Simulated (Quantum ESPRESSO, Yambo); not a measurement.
# Excitons of BeTe (F-43m): kernels and approximations, part 3 of 3

Wanted: excitons and ε₂ of BeTe (F-43m), with cost.

Quantum ESPRESSO 7.5 and Yambo 5.3.0; PBE and many-body steps on it, plane waves. Known limits of the many-body steps: not at the basis limit; coarse k mesh; bindings not settled in the k mesh.

So far. Step 9 (Finite momentum (q 3)): The lowest state lies at 3.478 eV.

The database entry behind the starting cell differs from later determinations by our own check (an axis about 1.5 % short against later determinations), so it need not match the best structure at ambient conditions.

## Step 11: Negative scissors

Level of this step: Bethe-Salpeter equation on PBE with a scissors shift with spin-orbit coupling, plane waves, norm-conserving pseudopotentials (Yambo).

bse9.in

```
optics
bss
bse
em1s
dipoles
rim_cut
RandQpts= 1000000
RandGvec= 1 RL
Chimod= "HARTREE"
BSKmod= "SEX"
BSEmod= "resonant"
BSSmod= "d"
BSENGexx= 30 Ry
BSENGBlk= 6 Ry
% BSEQptR
 1 | 1 |
%
% BSEBands
 25 | 33 |
%
% BEnRange
 0 | 7 | eV
%
% BDmRange
 0.1 | 0.1 | eV
%
BEnSteps= 141
% BLongDir
 1 | 0 | 0 |
%
% BndsRnXs
 1 | 86 |
%
NGsBlkXs= 6 Ry
% LongDrXs
 1 | 1 | 1 |
%
% KfnQP_E
 -3.0 | 1.0 | 1.0 |
%
WRbsWF
```

The run is started by

```
$ OMP_NUM_THREADS=1 mpirun -n 4 yambo -F bse9.in -J bse9,bse3_W -C bse9 > bse9.log
```

The log of the run:

```text
 Yambo, version 5.3.0

 [02] CORE Variables Setup
 =========================

  [... cell, symmetries and grids as in the set-up ...]

  [02.05] Energies & Occupations
  ==============================

  [X] === General ===
  [X] Electronic Temperature                        :  0.000000  0.000000 [eV K]
  [X] Bosonic    Temperature                        :  0.000000  0.000000 [eV K]
  [X] Finite Temperature mode                       : no
  [X] El. density                                   :  0.65870E+24 [cm-3]
  [X] Fermi Level                                   :  9.731280 [eV]

  [X] === Gaps and Widths ===
  [X] Conduction Band Min                           :  1.565485 [eV]
  [X] Valence Band Max                              :  0.000000 [eV]
  [X] Filled Bands                                  :  28
  [X] Empty Bands                                   :   29  152
  [X] Direct Gap                                    :  3.258947 [eV]
  [X] Direct Gap localized at k                     :  1
  [X] Indirect Gap                                  :  1.565485 [eV]
  [X] Indirect Gap between kpts                     :   1   7
  [X] Last valence band width                       :  3.670239 [eV]
  [X] 1st conduction band width                     :  3.422578 [eV]

 [03] Transferred momenta grid and indexing
 ==========================================

 IBZ Q-points                                      :   8
 BZ  Q-points                                      :   64

 K/Q-points units:
 rlu = crystal or reduced units; cc = cartesian coordinates; iku = interal k-units

 Q [1]          [rlu]:  0.000000  0.000000  0.000000
 Q [2]          [rlu]: -0.61447E-17 -0.61447E-17  0.25000
 Q [3]          [rlu]:  0.12289E-16  0.12289E-16 -0.50000
[...]
[K+QP] Finite Temperature mode                    : no
  [K+QP] El. density                                :  0.65870E+24 [cm-3]
  [K+QP] Fermi Level                                : -0.768813 [eV]

  [K+QP] === Gaps and Widths ===
  [K+QP] Conduction Band Min                        : -0.768813 [eV]
  [K+QP] Valence Band Max                           : -0.768813 [eV]
  [K+QP] Filled Bands                               :  24
  [K+QP] Metallic Bands                             :  25  30
  [K+QP] Empty Bands                                :   31  152

  [K+QP] === Metallic Characters ===
  [K+QP] N of el / N of met el                      :  28.00000   3.71881
  [K+QP] Average metallic occ.                      :  0.309901

  [WARNING] [K+QP] Metallic system

  Eqp @ K [1]
  -158.3941 -158.3941 -115.2125 -115.2125 -105.5056 -105.5056 -105.5056 -105.5056
  -99.78177 -99.78177 -36.69134 -36.69134 -36.69134 -36.69134 -35.23581 -35.23581
  -35.22608 -35.22608 -35.22608 -35.22608 -12.15140 -12.15140  -0.18607  -0.18607
[...]
Eqp @ K [2]
[...]
Eqp @ K [3]
[...]
Eqp @ K [4]
[...]
Eqp @ K [5]
[...]
[... 2 further k-points ...]
  Eqp @ K [8]
[...]
10.81628  10.81676  11.68545  12.02943  14.90911  14.91126  15.07115  15.15250
   15.49512  15.49571  16.05868  16.08670  17.42197  17.49493  18.58824  18.70743

 [06] Dipoles
 ============

  [06.01] Setup: observables and procedures
  =========================================

  [WARNING] [r,Vnl^pseudo] included in position and velocity dipoles.

  [WARNING] In case H contains other non local terms, these are neglected

 [07] Static Dielectric Matrix
 =============================

    [08.01.05.02] Main kernel loop
    ==============================

    [08.01.05.03] Wave-Function Phases
    ==================================

    [BSE] WF phases found       :  38.19444 [o/o]

   [08.01.06] BSE solver(s) @q1
   ============================

   [08.01.07] Diago Solver @q1
   ===========================

 [11] Game Over & Game summary
```

The run ended normally, though the input holds a fault or crude settings.

The fault put into this input: negative scissors.

## Step 12: Empty states on the mesh, 6×6×6 mesh, 58 bands

This step: Quantum ESPRESSO 7.5; DFT, PBE with spin-orbit coupling, plane waves, norm-conserving pseudopotentials.

pw.in

```
&control
  calculation = 'nscf'
  prefix = 'x'
  outdir = 'o'
  pseudo_dir = 'pseudo'
/
&system
  ibrav = 0
  nat = 2
  ntyp = 2
  ecutwfc = 88.0
  nbnd = 58
  force_symmorphic = .true.
  noncolin = .true.
  lspinorb = .true.
/
&electrons
  conv_thr = 1e-9
  electron_maxstep = 80
  diago_full_acc = .true.
  diago_thr_init = 5e-6
/
ATOMIC_SPECIES
  Be 9.012 Be.upf
  Te 127.6 Te.upf
CELL_PARAMETERS angstrom
  0.0000000000 2.7700000000 2.7700000000
  2.7700000000 0.0000000000 2.7700000000
  2.7700000000 2.7700000000 -0.0000000000
ATOMIC_POSITIONS crystal
  Be 0.0000000000 0.0000000000 0.0000000000
  Te 0.2500000000 0.2500000000 0.2500000000
K_POINTS automatic
  6 6 6 0 0 0
```

The run is started by

```
$ OMP_NUM_THREADS=1 mpirun -n 4 pw.x -nk 4 -in pw.in > pw.out
```

The log of the run:

```text
[banner, memory and clock lines left out]
Program PWSCF v.7.5 starts

     Atomic positions and unit cell read from directory:
     o/x.save/

     Message from routine setup:
     using ibrav=0 with symmetry is DISCOURAGED, use correct ibrav instead

     G-vector sticks info

     bravais-lattice index     =            0
     lattice parameter (alat)  =       7.4028  a.u.
     unit-cell volume          =     286.8573 (a.u.)^3
     number of atoms/cell      =            2
     number of atomic types    =            2
     number of electrons       =        28.00
[...]
-149.4316-149.4316-106.2501-106.2501 -96.5431 -96.5431 -96.5431 -96.5431
[...]
34.6999  34.6999

          k = 0.2357 0.2357-0.2357 (  3996 PWs)   bands (ev):

  -149.4316-149.4316-106.2501-106.2501 -96.5432 -96.5432 -96.5431 -96.5431
[...]
19.2844  19.3300  22.4853  22.4853  26.0842  26.0842  26.1314  26.1800
    27.5758  27.5758  27.6227  27.6286  28.2452  28.2452  30.9885  30.9885
    35.1548  35.1549

          k =-0.3536-0.3536 0.3536 (  3996 PWs)   bands (ev):

     [... further k-points ...]

     highest occupied, lowest unoccupied level (ev):     9.7313   11.2968

     XML data file, pseudopotentials, collected wavefunctions
```

Elapsed: 14 s, on 4 MPI ranks; peak memory 0.39 GiB.

This step gave:

| Quantity | Value |
| --- | --- |
| gap | 1.565 eV |
| k of the valence top | 0, 0, 0 |
| k of the conduction bottom | 0, -0.5, -0.5 |
| least direct gap | 3.259 eV |
| k points computed | 16 |
| lowest point of the top converged band, above the valence top | 20.56 eV |

On this mesh the gap is 1.565 eV.

## Step 13: Conversion and set-up

This step: Yambo 5.3.0; conversion and set-up on PBE with spin-orbit coupling, plane waves, norm-conserving pseudopotentials.

The run is started by

```
$ (cd o/x.save; p2y > p2y.log; mv SAVE ../..); yambo > setup.log
```

The log of the run:

```text
 Yambo, version 5.3.0

 [02] CORE Variables Setup
 =========================

  [02.01] Unit cells
  ==================

  Cell kind             :  FCC
  Atoms in the cell     :  Be  Te
  number of Be atoms    :  1
  number of Te atoms    :  1

  List of atomic masses
  Mass of Be    :  9.012000
  Mass of Te    :  127.6000

  List of atomic coordinates    : [cc]
  Be1       :  0.000000  0.000000  0.000000  order 1
  Te1       :  2.617271  2.617271  2.617271  order 2

  Alat factors          :  5.234541  5.234541  5.234541 [a.u.]
  Direct lattice volume :  286.8573 [a.u.]
[...]
Q [ 1]         [rlu]:  0.000000  0.000000  0.000000
 Q [ 2]         [rlu]: -0.64126E-17 -0.64126E-17  0.16667
 Q [ 3]         [rlu]: -0.12825E-16 -0.12825E-16  0.33333
[...]
Q [ 8]         [rlu]:  0.12289E-16  0.16667     -0.33333
 Q [ 9]         [rlu]:  0.12825E-16  0.16667     -0.16667
 Q [10]         [rlu]:  0.21820E-16  0.33333      0.33333
     [... 4 further rows ...]
 Q [15]         [rlu]:  0.166667  0.333333 -0.333333
 Q [16]         [rlu]:  0.166667 -0.500000 -0.333333

  [03.01] X indexes
  =================

   [03.01.01] Sigma indexes
   ========================

 [06] Game Over & Game summary
```

## Step 14: k mesh (6×6×6)

This step: Bethe-Salpeter equation on PBE with a scissors shift with spin-orbit coupling, plane waves, norm-conserving pseudopotentials.

bse11.in

```
optics
bss
bse
em1s
dipoles
rim_cut
RandQpts= 1000000
RandGvec= 1 RL
Chimod= "HARTREE"
BSKmod= "SEX"
BSEmod= "resonant"
BSSmod= "d"
BSENGexx= 30 Ry
BSENGBlk= 4 Ry
% BSEQptR
 1 | 1 |
%
% BSEBands
 25 | 34 |
%
% BEnRange
 0 | 7 | eV
%
% BDmRange
 0.1 | 0.1 | eV
%
BEnSteps= 141
% BLongDir
 1 | 0 | 0 |
%
% BndsRnXs
 1 | 58 |
%
NGsBlkXs= 4 Ry
% LongDrXs
 1 | 1 | 1 |
%
% KfnQP_E
 0.955 | 1.0 | 1.0 |
%
WRbsWF
```

The run is started by

```
$ OMP_NUM_THREADS=1 mpirun -n 4 yambo -F bse11.in -J bse11 -C bse11 > bse11.log
```

The log of the run:

```text
 Yambo, version 5.3.0

 [02] CORE Variables Setup
 =========================

  [... cell, symmetries and grids as in the set-up ...]

  [02.05] Energies & Occupations
  ==============================

  [X] === General ===
  [X] Electronic Temperature                        :  0.000000  0.000000 [eV K]
  [X] Bosonic    Temperature                        :  0.000000  0.000000 [eV K]
  [X] Finite Temperature mode                       : no
  [X] El. density                                   :  0.65870E+24 [cm-3]
[...]
[08.01.04] Independent Particles properties @q1
   ===============================================

   ==========================================================

   [BSE] Exchange components :   869
   [BSE] Correlation components :   59  259

    [08.01.05.01] Screened interaction header I/O
    =============================================

    [08.01.05.02] Main kernel loop
    ==============================

    [08.01.05.03] Wave-Function Phases
    ==================================

    [BSE] WF phases found       :  56.32812 [o/o]

   [08.01.06] BSE solver(s) @q1
   ============================

   [08.01.07] Diago Solver @q1
   ===========================

 [11] Game Over & Game summary
```

Numbers from this step:

* transitions in the window: 5184
* direct gap of the transition levels: 4.214 eV
* lowest state: 3.971 eV
* first strong exciton (over a fiftieth of the strongest listed): 3.972 eV
* binding of the lowest state below the direct gap: 0.2425 eV
* Coulomb term of one mesh cell: 0.2591 eV

The binding is 0.94 times the screened Coulomb term of one mesh cell (0.26 eV), so it is not shown settled.

The lowest state lies at 3.971 eV, 0.243 eV under the direct gap.

The window of bands is narrower than in the first exciton run, so this row is not like for like with it.

## Step 15: The runs together

```tsv
run	mesh	transitions	broadening (eV)	direct gap (eV)	lowest state (eV)	binding (eV)	mesh cell's term (eV)	tallest peak (eV)	height
excitons	4×4×4	3072	0.1	4.214	3.902	0.312	0.314	4.45	43.2
levels from G0W0	4×4×4	2304	0.1	4.214	3.908	0.306	0.314	5.05	44.6
beyond Tamm-Dancoff	4×4×4	1536	0.1	4.214	3.909	0.305	0.314	5.60	39.3
finite momentum (q 2)	4×4×4	1536	0.1	-	3.650	-	-	-	-
finite momentum (q 3)	4×4×4	1536	0.1	-	3.478	-	-	5.75	0.981
RPA with local fields (no direct term)	4×4×4	3072	0.1	4.214	-	-	-	6.10	69.8
k mesh (6×6×6)	6×6×6	5184	0.1	4.214	3.971	0.243	0.259	5.35	36.2
```

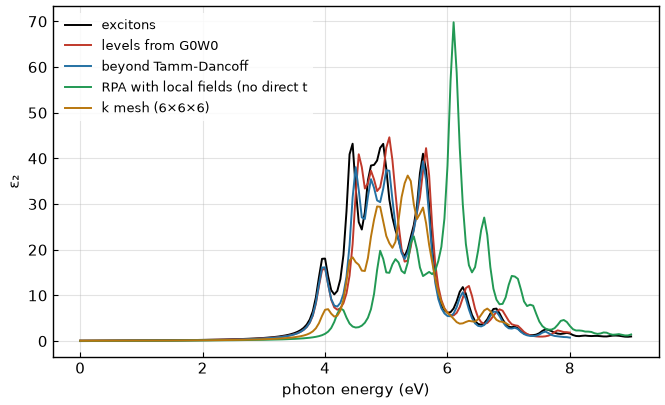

The spectra of the runs.

## Step 16: Outcome

| Quantity | Value |
| --- | --- |
| excitons | lowest state 3.902 eV (not settled in the k mesh) |
| levels from G0W0 | lowest state 3.908 eV (not settled in the k mesh) |
| beyond Tamm-Dancoff | lowest state 3.909 eV (not settled in the k mesh) |
| finite momentum (q 2) | lowest state 3.650 eV (not settled in the k mesh) |
| finite momentum (q 3) | lowest state 3.478 eV (not settled in the k mesh) |
| RPA with local fields (no direct term) | tallest peak 6.1 eV |
| k mesh (6×6×6) | lowest state 3.971 eV (not settled in the k mesh) |

What this shows: On the 4×4×4 mesh the lowest exciton lies at 3.902 eV, 0.312 eV below the direct gap; one cell of the mesh carries a screened Coulomb term of 0.31 eV, so this binding is not shown settled. That state is dark or weak; the first strong one lies at 3.913 eV. Bindings below are those of the lowest state. Levels from G0W0, against «excitons (4×4×4)»: the lowest state moves by +0.006 eV (keys changed: BSEBands, BEnRange, KfnQP_E, BEnSteps and the band window). Beyond Tamm-Dancoff, against «excitons (4×4×4)»: the lowest state moves by +0.007 eV (keys changed: BSEBands, BSEmod, BEnRange, BEnSteps and the band window). Finite momentum (q 2), against «excitons (4×4×4)»: the lowest state moves by −0.252 eV (keys changed: BSEBands, BSEQptR, BEnRange, BEnSteps and the band window). Finite momentum (q 3), against «excitons (4×4×4)»: the lowest state moves by −0.423 eV (keys changed: BSEBands, BSEQptR, BEnRange, BEnSteps and the band window). RPA with local fields (no direct term), against «excitons (4×4×4)»: the tallest peak goes from 4.45 eV to 6.10 eV (keys changed: BSKmod, BSSmod and BSHayTrs). k mesh (6×6×6), against «excitons (4×4×4)»: the lowest state moves by +0.070 eV (keys changed: BndsRnXs, NGsBlkXs, BSEBands, BSENGBlk, BEnRange, BEnSteps, the mesh and the band window). A rigid shift treats all transitions alike. In the G0W0 table the openings from the upper filled bands to the empty bands at the same k run from +0.92 to +1.69 eV (median +1.08), where the shift is +0.95 eV, so peaks stand off by such differences. Lines within a few meV of each other can be one level split by numerical noise, or distinct levels. Screening is static and electronic alone, and only transitions inside the band window count. The 4×4×4 mesh is coarse for this cell, which bears on the long-range parts of exchange and screening.

[Paths, hosts, dates, memory and timing lines, banners, echoed tables and standing remarks are left out of the program output.]

[Logs are printed without paths, hosts, clocks, repeated set-up lines and the standing remarks that a program may print on its own settings, such as how far it seeks lower states.]

[Runs of the session that timed out or met a known fault of the program may be left out.]

[Hosts, paths, dates, database ids (printed as entryN), source tags and the programs' standing remarks are cut or masked in the printed files.]
